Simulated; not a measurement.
**AlAsH (doublet): PBE, BLYP, r2SCAN, B97M-V, PBE0, B3LYP, wB97M-V, B2PLYP over vertical spin and charge gaps, def2-QZVPP**

How well do these functionals follow the top wave-function level for AlAsH (doublet) over vertical spin and charge gaps?

The runs use an electronic-structure code, Gaussian basis; def2-QZVPP, all electrons in the functionals, frozen cores in the correlation of double hybrids and RPA.

Plan: PBE, BLYP, r2SCAN, B97M-V, PBE0, B3LYP, wB97M-V, B2PLYP, at charge 0, doublet; charge 0, quartet; charge 1, singlet; charge 1, triplet (not every functional at every point).

8 further runs of the same task are left out: 1 that didn't finish, 7 set aside as unsound or not needed.

### 1 The system

The geometry is a PBE0/def2-TZVP stationary point (not a proven minimum). No spin-orbit coupling is included. The filled d shell of As may be among the frozen orbitals whatever the setting's name suggests; the logs give the count.

3 atoms, charge 0, spin multiplicity 2.

Atoms are counted from 1 here; the program's logs count them from 0.

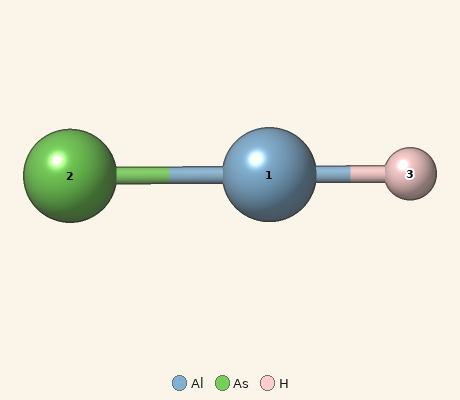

The structure; aluminium light blue, arsenic green, hydrogen pink; atoms are numbered from 1 in the order of the file.

No dispersion term is added; B97M-V, wB97M-V hold VV10 nonlocal correlation. B3LYP takes the VWN-RPA correlation.

The geometry shown and the zero of energy belong to the point charge 0, doublet. The yardstick, RCCSD(T), and other wave-function levels (R restricted, U unrestricted, valence and pair active spaces) come from earlier runs.

### 2 PBE, charge 0, doublet

in.yaml reads:

```yaml
crystal:
  periodic: [false, false, false]
  atoms:
    - {symbol: Al, position_ang: [0.000000, 0.000000, -0.218333]}
    - {symbol: As, position_ang: [0.000000, 0.000000, 2.020067]}
    - {symbol: H, position_ang: [0.000000, 0.000000, -1.801733]}
basis:
  gaussian: {orbitals: "def2-QZVPP.json"}
magnetization: {spin_polarized: true, initial_magnetization: 1}
hamiltonian: {xc: {name: PBE}}
output: {orbitals: {seedname: orbitals}}
```

Launch:

```sh
dft run in.yaml --threads 1 --pin off --events-out ev --progress --plain --max-ram 2393MiB
```

The log of the run:

```text
Functional definition: PBE
  name "PBE"
  cite "Perdew, Burke & Ernzerhof, Phys. Rev. Lett. 77, 3865 (1996) doi:10.1103/PhysRevLett.77.3865"
  parent pbe
  parameter kappa = 0.804
  parameter beta = 0.06672455060314922
  exchange = pbe_x(kappa = kappa, mu = beta*pi^2/3)
  correlation = pbe_c(beta = beta)
899 factors; their error is unknown
mean field evaluation 1: about -67440.3713 eV, gradient 1.5e1 eV
mean field evaluation 2: about -67433.1221 eV, gradient 3.0e1 eV
mean field evaluation 4: about -67442.0302 eV, gradient 1.6e0 eV
mean field evaluation 8: about -67442.0401 eV, gradient 6.6e-2 eV
mean field evaluation 16: about -67442.0333 eV, gradient 3.5e-4 eV
mean field evaluation 32: about -67442.0333 eV, gradient 4.4e-5 eV
mean field -67442.03334501 eV, -2478.4490115771 hartree, gradient 4.4e-5 eV, S^2 0.754794; 1 other end points of the search recorded, 0 dependent functions left out
reference -67442.03338628 eV, -2478.4490130938 hartree; 24, 23 occupied and 165, 166 virtual orbitals, 899 factors
Total energy: -67442.03338628 eV, -2478.4490130938 hartree
```

Wall time 13 s (1 thread of Arm Neoverse V1, shared host); peak memory 0.39 GiB.

From the report: ⟨S²⟩ of the determinant 0.755 (pure doublet: 0.75).

### 3 PBE, charge 1, singlet

in.yaml: that of step 2 with these lines changed.

```diff
@@ -8,3 +8,4 @@
   gaussian: {orbitals: "def2-QZVPP.json"}
-magnetization: {spin_polarized: true, initial_magnetization: 1}
+total_charge: 1
+magnetization: {spin_polarized: true, initial_magnetization: 0}
 hamiltonian: {xc: {name: PBE}}
```

Launched as before.

The log of the run, shortened:

```text
Functional definition: PBE
  name "PBE"
  cite "Perdew, Burke & Ernzerhof, Phys. Rev. Lett. 77, 3865 (1996) doi:10.1103/PhysRevLett.77.3865"
  parent pbe
[...]
899 factors; their error is unknown
[...]
mean field -67434.00620157 eV, -2478.1540194967 hartree, gradient 6.8e-5 eV, S^2 1.006122; 10 other end points of the search recorded, 0 dependent functions left out
reference -67434.00624138 eV, -2478.1540209596 hartree; 23, 23 occupied and 166, 166 virtual orbitals, 899 factors
Total energy: -67434.00624138 eV, -2478.1540209596 hartree
```

It took 54 s on 1 thread of Arm Neoverse V1, shared host; peak memory 0.45 GiB.

From the report: ⟨S²⟩ of the determinant 1.006 (pure singlet: 0.00). The determinant is far from a pure spin state, so its energy mixes those of several spin states (harmless only where they are near-degenerate, as at dissociation).

From charge 0, doublet: +774.5 kJ/mol.

### 4 PBE, charge 1, triplet

in.yaml: that of step 3 with these lines changed.

```diff
@@ -9,3 +9,3 @@
 total_charge: 1
-magnetization: {spin_polarized: true, initial_magnetization: 0}
+magnetization: {spin_polarized: true, initial_magnetization: 2}
 hamiltonian: {xc: {name: PBE}}
```

Same command.

The log of the run:

```text
Functional definition: PBE
  name "PBE"
  cite "Perdew, Burke & Ernzerhof, Phys. Rev. Lett. 77, 3865 (1996) doi:10.1103/PhysRevLett.77.3865"
  parent pbe
  parameter kappa = 0.804
  parameter beta = 0.06672455060314922
  exchange = pbe_x(kappa = kappa, mu = beta*pi^2/3)
  correlation = pbe_c(beta = beta)
899 factors; their error is unknown
mean field evaluation 1: about -67432.5929 eV, gradient 1.5e1 eV
mean field evaluation 2: about -67432.6689 eV, gradient 1.7e1 eV
mean field evaluation 4: about -67434.2886 eV, gradient 1.0e0 eV
mean field evaluation 8: about -67434.2929 eV, gradient 2.1e-2 eV
mean field evaluation 16: about -67434.2860 eV, gradient 2.2e-5 eV
mean field -67434.28604581 eV, -2478.1643035827 hartree, gradient 2.2e-5 eV, S^2 2.003531; 0 other end points of the search recorded, 0 dependent functions left out
reference -67434.28608742 eV, -2478.1643051119 hartree; 24, 22 occupied and 165, 167 virtual orbitals, 899 factors
Total energy: -67434.28608742 eV, -2478.1643051119 hartree
```

It took 6.5 s on 1 thread of Arm Neoverse V1, shared host.

From the report: ⟨S²⟩ of the determinant 2.004 (pure triplet: 2.00).

From charge 0, doublet: +747.5 kJ/mol.

### 5 BLYP, charge 0, doublet

in.yaml: that of step 4 with these lines changed.

```diff
@@ -8,5 +8,3 @@
   gaussian: {orbitals: "def2-QZVPP.json"}
-total_charge: 1
-magnetization: {spin_polarized: true, initial_magnetization: 2}
-hamiltonian: {xc: {name: PBE}}
-output: {orbitals: {seedname: orbitals}}
+magnetization: {spin_polarized: true, initial_magnetization: 1}
+hamiltonian: {xc: {name: BLYP}}
```

Launched as before.

The log of the run:

```text
Functional definition: BLYP
  name "BLYP"
  cite "Becke, Phys. Rev. A 38, 3098 (1988) doi:10.1103/PhysRevA.38.3098"
  cite "Lee, Yang & Parr, Phys. Rev. B 37, 785 (1988) doi:10.1103/PhysRevB.37.785"
  parameter beta = 0.0042
  parameter a = 0.04918
  parameter b = 0.132
  parameter c = 0.2533
  parameter d = 0.349
  exchange = b88_x(beta = beta)
  correlation = lyp_c(a = a, b = b, c = c, d = d)
899 factors; their error is unknown
mean field evaluation 1: about -67454.5903 eV, gradient 1.6e1 eV
mean field evaluation 2: about -67445.0980 eV, gradient 3.4e1 eV
mean field evaluation 4: about -67456.4542 eV, gradient 3.0e0 eV
mean field evaluation 8: about -67456.5034 eV, gradient 9.2e-2 eV
mean field evaluation 16: about -67456.4966 eV, gradient 5.7e-5 eV
mean field evaluation 32: about -67456.4966 eV, gradient 5.7e-5 eV
mean field -67456.49661981 eV, -2478.9805271225 hartree, gradient 5.7e-5 eV, S^2 0.753176; 1 other end points of the search recorded, 0 dependent functions left out
reference -67456.49690028 eV, -2478.9805374296 hartree; 24, 23 occupied and 165, 166 virtual orbitals, 899 factors
Total energy: -67456.49690028 eV, -2478.9805374296 hartree
```

Wall time 13 s (1 thread of Arm Neoverse V1, shared host); peak memory 0.39 GiB.

From the report: ⟨S²⟩ of the determinant 0.753 (pure doublet: 0.75).

### 6 BLYP, charge 1, singlet

in.yaml: that of step 5 with these lines changed.

```diff
@@ -8,3 +8,4 @@
   gaussian: {orbitals: "def2-QZVPP.json"}
-magnetization: {spin_polarized: true, initial_magnetization: 1}
+total_charge: 1
+magnetization: {spin_polarized: true, initial_magnetization: 0}
 hamiltonian: {xc: {name: BLYP}}
```

The command is unchanged.

The log of the run, shortened:

```text
Functional definition: BLYP
  name "BLYP"
  cite "Becke, Phys. Rev. A 38, 3098 (1988) doi:10.1103/PhysRevA.38.3098"
  cite "Lee, Yang & Parr, Phys. Rev. B 37, 785 (1988) doi:10.1103/PhysRevB.37.785"
[...]
899 factors; their error is unknown
[...]
mean field -67448.62536661 eV, -2478.6912639024 hartree, gradient 6.7e-5 eV, S^2 1.004223; 9 other end points of the search recorded, 0 dependent functions left out
reference -67448.62564940 eV, -2478.6912742951 hartree; 23, 23 occupied and 166, 166 virtual orbitals, 899 factors
Total energy: -67448.62564940 eV, -2478.6912742951 hartree
```

Wall time 56 s (1 thread of Arm Neoverse V1, shared host); peak memory 0.43 GiB.

From the report: ⟨S²⟩ of the determinant 1.004 (pure singlet: 0.00). The determinant is far from a pure spin state, so its energy mixes those of several spin states (harmless only where they are near-degenerate, as at dissociation).

From charge 0, doublet: +759.5 kJ/mol.

### 7 BLYP, charge 1, triplet

in.yaml: that of step 6 with these lines changed.

```diff
@@ -9,3 +9,3 @@
 total_charge: 1
-magnetization: {spin_polarized: true, initial_magnetization: 0}
+magnetization: {spin_polarized: true, initial_magnetization: 2}
 hamiltonian: {xc: {name: BLYP}}
```

Launched as before.

The log of the run:

```text
Functional definition: BLYP
  name "BLYP"
  cite "Becke, Phys. Rev. A 38, 3098 (1988) doi:10.1103/PhysRevA.38.3098"
  cite "Lee, Yang & Parr, Phys. Rev. B 37, 785 (1988) doi:10.1103/PhysRevB.37.785"
  parameter beta = 0.0042
  parameter a = 0.04918
  parameter b = 0.132
  parameter c = 0.2533
  parameter d = 0.349
  exchange = b88_x(beta = beta)
  correlation = lyp_c(a = a, b = b, c = c, d = d)
899 factors; their error is unknown
mean field evaluation 1: about -67446.8920 eV, gradient 1.6e1 eV
mean field evaluation 2: about -67446.5602 eV, gradient 1.9e1 eV
mean field evaluation 4: about -67448.8359 eV, gradient 1.0e0 eV
mean field evaluation 8: about -67448.8403 eV, gradient 2.8e-2 eV
mean field evaluation 16: about -67448.8334 eV, gradient 3.6e-5 eV
mean field -67448.83344856 eV, -2478.6989107732 hartree, gradient 3.6e-5 eV, S^2 2.002321; 0 other end points of the search recorded, 0 dependent functions left out
reference -67448.83373277 eV, -2478.6989212179 hartree; 24, 22 occupied and 165, 167 virtual orbitals, 899 factors
Total energy: -67448.83373277 eV, -2478.6989212179 hartree
```

Run time: 8 s. Hardware: 1 thread of Arm Neoverse V1, shared host.

From the report: ⟨S²⟩ of the determinant 2.002 (pure triplet: 2.00).

From charge 0, doublet: +739.4 kJ/mol.

### 8 r2SCAN, charge 0, doublet

in.yaml: that of step 7 with these lines changed.

```diff
@@ -8,4 +8,3 @@
   gaussian: {orbitals: "def2-QZVPP.json"}
-total_charge: 1
-magnetization: {spin_polarized: true, initial_magnetization: 2}
-hamiltonian: {xc: {name: BLYP}}
+magnetization: {spin_polarized: true, initial_magnetization: 1}
+hamiltonian: {xc: {name: r2SCAN}}
```

The command is unchanged.

The log of the run, shortened:

```text
Functional definition: r2SCAN
  name "r2SCAN"
  cite "Furness, Kaplan, Ning, Perdew & Sun, J. Phys. Chem. Lett. 11, 8208 (2020) doi:10.1021/acs.jpclett.0c02405"
  cite "Furness, Kaplan, Ning, Perdew & Sun, J. Phys. Chem. Lett. 11, 9248 (2020) doi:10.1021/acs.jpclett.0c03077"
  parent r2scan
[...]
899 factors; their error is unknown
[...]
mean field -67453.77326033 eV, -2478.8804455074 hartree, gradient 3.1e-5 eV, S^2 0.760227; 3 other end points of the search recorded, 0 dependent functions left out
reference -67453.77328058 eV, -2478.8804462516 hartree; 24, 23 occupied and 165, 166 virtual orbitals, 899 factors
Total energy: -67453.77328058 eV, -2478.8804462516 hartree
```

Wall time 33 s (1 thread of Arm Neoverse V1, shared host); peak memory 0.39 GiB.

From the report: ⟨S²⟩ of the determinant 0.760 (pure doublet: 0.75).

### 9 r2SCAN, charge 1, singlet

in.yaml: that of step 8 with these lines changed.

```diff
@@ -8,3 +8,4 @@
   gaussian: {orbitals: "def2-QZVPP.json"}
-magnetization: {spin_polarized: true, initial_magnetization: 1}
+total_charge: 1
+magnetization: {spin_polarized: true, initial_magnetization: 0}
 hamiltonian: {xc: {name: r2SCAN}}
```

Same command.

The log of the run, shortened:

```text
Functional definition: r2SCAN
  name "r2SCAN"
  cite "Furness, Kaplan, Ning, Perdew & Sun, J. Phys. Chem. Lett. 11, 8208 (2020) doi:10.1021/acs.jpclett.0c02405"
  cite "Furness, Kaplan, Ning, Perdew & Sun, J. Phys. Chem. Lett. 11, 9248 (2020) doi:10.1021/acs.jpclett.0c03077"
  parent r2scan
[...]
899 factors; their error is unknown
[...]
mean field -67445.79879330 eV, -2478.5873892494 hartree, gradient 2.0e-5 eV, S^2 1.013372; 7 other end points of the search recorded, 0 dependent functions left out
reference -67445.79880856 eV, -2478.5873898100 hartree; 23, 23 occupied and 166, 166 virtual orbitals, 899 factors
Total energy: -67445.79880856 eV, -2478.5873898100 hartree
```

Wall time 1.8 min (1 thread of Arm Neoverse V1, shared host); peak memory 0.47 GiB.

From the report: ⟨S²⟩ of the determinant 1.013 (pure singlet: 0.00). The determinant is far from a pure spin state, so its energy mixes those of several spin states (harmless only where they are near-degenerate, as at dissociation).

From charge 0, doublet: +769.4 kJ/mol.

### 10 r2SCAN, charge 1, triplet

in.yaml: that of step 9 with these lines changed.

```diff
@@ -9,3 +9,3 @@
 total_charge: 1
-magnetization: {spin_polarized: true, initial_magnetization: 0}
+magnetization: {spin_polarized: true, initial_magnetization: 2}
 hamiltonian: {xc: {name: r2SCAN}}
```

Same command.

The log of the run:

```text
Functional definition: r2SCAN
  name "r2SCAN"
  cite "Furness, Kaplan, Ning, Perdew & Sun, J. Phys. Chem. Lett. 11, 8208 (2020) doi:10.1021/acs.jpclett.0c02405"
  cite "Furness, Kaplan, Ning, Perdew & Sun, J. Phys. Chem. Lett. 11, 9248 (2020) doi:10.1021/acs.jpclett.0c03077"
  parent r2scan
  parameter k0 = 0.174
  parameter k1 = 0.065
  parameter a1 = 4.9479
  exchange = r2scan_x(k0 = k0, k1 = k1, a1 = a1)
  correlation = r2scan_c
899 factors; their error is unknown
mean field evaluation 1: about -67444.6931 eV, gradient 1.5e1 eV
mean field evaluation 2: about -67444.9534 eV, gradient 1.7e1 eV
mean field evaluation 4: about -67446.0387 eV, gradient 8.1e-1 eV
mean field evaluation 8: about -67446.0390 eV, gradient 1.8e-2 eV
mean field evaluation 16: about -67446.0322 eV, gradient 9.1e-5 eV
mean field -67446.03220923 eV, -2478.5959671265 hartree, gradient 2.6e-5 eV, S^2 2.006885; 0 other end points of the search recorded, 0 dependent functions left out
reference -67446.03222476 eV, -2478.5959676975 hartree; 24, 22 occupied and 165, 167 virtual orbitals, 899 factors
Total energy: -67446.03222476 eV, -2478.5959676975 hartree
```

Wall time 20 s (1 thread of Arm Neoverse V1, shared host); peak memory 0.39 GiB.

From the report: ⟨S²⟩ of the determinant 2.007 (pure triplet: 2.00).

From charge 0, doublet: +746.9 kJ/mol.

### 11 B97M-V, charge 0, doublet

in.yaml: that of step 10 with these lines changed.

```diff
@@ -8,4 +8,3 @@
   gaussian: {orbitals: "def2-QZVPP.json"}
-total_charge: 1
-magnetization: {spin_polarized: true, initial_magnetization: 2}
-hamiltonian: {xc: {name: r2SCAN}}
+magnetization: {spin_polarized: true, initial_magnetization: 1}
+hamiltonian: {xc: {name: B97M-V}}
```

The command is unchanged.

The log of the run, shortened:

```text
Functional definition: B97M-V
  name "B97M-V"
  cite "Mardirossian & Head-Gordon, J. Chem. Phys. 142, 074111 (2015) doi:10.1063/1.4907719"
  cite "Becke, J. Chem. Phys. 107, 8554 (1997) doi:10.1063/1.475007"
  cite "Vydrov & Van Voorhis, J. Chem. Phys. 133, 244103 (2010) doi:10.1063/1.3521275"
  # Of w^i u^j: cxij and so on, Table III.
[...]
  gx(w, u) = cx00 + cx01*u + cx02*u^2 + (cx10 + cx11*u)*w
  gss(w, u) = css00 + css02*u^2 + css10*w + (css32*w^3 + css42*w^4)*u^2
  gos(w, u) = cos00 + cos01*u + cos03*u^3 + cos10*w + cos32*w^3*u^2
[...]
      + integral(e_c_pw_mod_opposite_spin*gos(b97_w_opposite, b97_u_opposite)) + vv10(b, c)
899 factors; their error is unknown
[...]
mean field -67441.88346396 eV, -2478.4435035502 hartree, gradient 5.3e-5 eV, S^2 0.756014; 1 other end points of the search recorded, 0 dependent functions left out
reference -67441.88352467 eV, -2478.4435057812 hartree; 24, 23 occupied and 165, 166 virtual orbitals, 899 factors
Total energy: -67441.88352467 eV, -2478.4435057812 hartree
```

It took 40 s on 1 thread of Arm Neoverse V1, shared host; peak memory 0.46 GiB.

From the report: ⟨S²⟩ of the determinant 0.756 (pure doublet: 0.75).

### 12 B97M-V, charge 1, singlet

in.yaml: that of step 11 with these lines changed.

```diff
@@ -8,3 +8,4 @@
   gaussian: {orbitals: "def2-QZVPP.json"}
-magnetization: {spin_polarized: true, initial_magnetization: 1}
+total_charge: 1
+magnetization: {spin_polarized: true, initial_magnetization: 0}
 hamiltonian: {xc: {name: B97M-V}}
```

Launched as before.

The log of the run, shortened:

```text
Functional definition: B97M-V
  name "B97M-V"
  cite "Mardirossian & Head-Gordon, J. Chem. Phys. 142, 074111 (2015) doi:10.1063/1.4907719"
  cite "Becke, J. Chem. Phys. 107, 8554 (1997) doi:10.1063/1.475007"
  cite "Vydrov & Van Voorhis, J. Chem. Phys. 133, 244103 (2010) doi:10.1063/1.3521275"
  # Of w^i u^j: cxij and so on, Table III.
[...]
  gx(w, u) = cx00 + cx01*u + cx02*u^2 + (cx10 + cx11*u)*w
  gss(w, u) = css00 + css02*u^2 + css10*w + (css32*w^3 + css42*w^4)*u^2
  gos(w, u) = cos00 + cos01*u + cos03*u^3 + cos10*w + cos32*w^3*u^2
[...]
      + integral(e_c_pw_mod_opposite_spin*gos(b97_w_opposite, b97_u_opposite)) + vv10(b, c)
899 factors; their error is unknown
[...]
mean field -67433.89852239 eV, -2478.1500623598 hartree, gradient 8.0e-6 eV, S^2 1.008140; 9 other end points of the search recorded, 0 dependent functions left out
reference -67433.89857923 eV, -2478.1500644485 hartree; 23, 23 occupied and 166, 166 virtual orbitals, 899 factors
Total energy: -67433.89857923 eV, -2478.1500644485 hartree
```

It took 3.1 min on 1 thread of Arm Neoverse V1, shared host; peak memory 0.57 GiB.

From the report: ⟨S²⟩ of the determinant 1.008 (pure singlet: 0.00). The determinant is far from a pure spin state, so its energy mixes those of several spin states (harmless only where they are near-degenerate, as at dissociation).

From charge 0, doublet: +770.4 kJ/mol.

### 13 B97M-V, charge 1, triplet

in.yaml: that of step 12 with these lines changed.

```diff
@@ -9,3 +9,3 @@
 total_charge: 1
-magnetization: {spin_polarized: true, initial_magnetization: 0}
+magnetization: {spin_polarized: true, initial_magnetization: 2}
 hamiltonian: {xc: {name: B97M-V}}
```

Launched as before.

The log of the run, shortened:

```text
Functional definition: B97M-V
  name "B97M-V"
  cite "Mardirossian & Head-Gordon, J. Chem. Phys. 142, 074111 (2015) doi:10.1063/1.4907719"
  cite "Becke, J. Chem. Phys. 107, 8554 (1997) doi:10.1063/1.475007"
  cite "Vydrov & Van Voorhis, J. Chem. Phys. 133, 244103 (2010) doi:10.1063/1.3521275"
  # Of w^i u^j: cxij and so on, Table III.
[...]
  gx(w, u) = cx00 + cx01*u + cx02*u^2 + (cx10 + cx11*u)*w
  gss(w, u) = css00 + css02*u^2 + css10*w + (css32*w^3 + css42*w^4)*u^2
  gos(w, u) = cos00 + cos01*u + cos03*u^3 + cos10*w + cos32*w^3*u^2
[...]
      + integral(e_c_pw_mod_opposite_spin*gos(b97_w_opposite, b97_u_opposite)) + vv10(b, c)
899 factors; their error is unknown
[...]
mean field -67434.20149392 eV, -2478.1611963581 hartree, gradient 4.7e-5 eV, S^2 2.005638; 0 other end points of the search recorded, 0 dependent functions left out
reference -67434.20155281 eV, -2478.1611985221 hartree; 24, 22 occupied and 165, 167 virtual orbitals, 899 factors
Total energy: -67434.20155281 eV, -2478.1611985221 hartree
```

It took 26 s on 1 thread of Arm Neoverse V1, shared host; peak memory 0.33 GiB.

From the report: ⟨S²⟩ of the determinant 2.006 (pure triplet: 2.00).

From charge 0, doublet: +741.2 kJ/mol.

### 14 PBE0, charge 0, doublet

in.yaml: that of step 13 with these lines changed.

```diff
@@ -8,4 +8,4 @@
   gaussian: {orbitals: "def2-QZVPP.json"}
-total_charge: 1
-magnetization: {spin_polarized: true, initial_magnetization: 2}
-hamiltonian: {xc: {name: B97M-V}}
+magnetization: {spin_polarized: true, initial_magnetization: 1}
+hamiltonian: {xc: {name: PBE0}}
+output: {orbitals: {seedname: orbitals}}
```

Same command.

The log of the run:

```text
Functional definition: PBE0
  name "PBE0"
  cite "Adamo & Barone, J. Chem. Phys. 110, 6158 (1999) doi:10.1063/1.478522"
  cite "Perdew, Burke & Ernzerhof, Phys. Rev. Lett. 77, 3865 (1996) doi:10.1103/PhysRevLett.77.3865"
  parent pbe
  parameter a = 0.25
  parameter kappa = 0.804
  parameter beta = 0.06672455060314922
  exchange = (1 - a)*pbe_x(kappa = kappa, mu = beta*pi^2/3) + a*exact_x
  correlation = pbe_c(beta = beta)
1023 factors; their error is unknown
mean field evaluation 1: about -67443.1613 eV, gradient 1.1e1 eV
mean field evaluation 2: about -67441.9315 eV, gradient 1.6e1 eV
mean field evaluation 4: about -67444.0972 eV, gradient 6.2e-1 eV
mean field evaluation 8: about -67444.2449 eV, gradient 1.6e-1 eV
mean field evaluation 16: about -67444.2449 eV, gradient 2.6e-4 eV
mean field -67444.24490946 eV, -2478.5302850715 hartree, gradient 2.9e-5 eV, S^2 0.756475; 2 other end points of the search recorded, 0 dependent functions left out
reference -67444.24494059 eV, -2478.5302862157 hartree; 24, 23 occupied and 165, 166 virtual orbitals, 1023 factors
Total energy: -67444.24494059 eV, -2478.5302862157 hartree
```

Wall time 17 s (1 thread of Arm Neoverse V1, shared host); peak memory 0.45 GiB.

From the report: ⟨S²⟩ of the determinant 0.756 (pure doublet: 0.75).

[end of part 1 of 2]
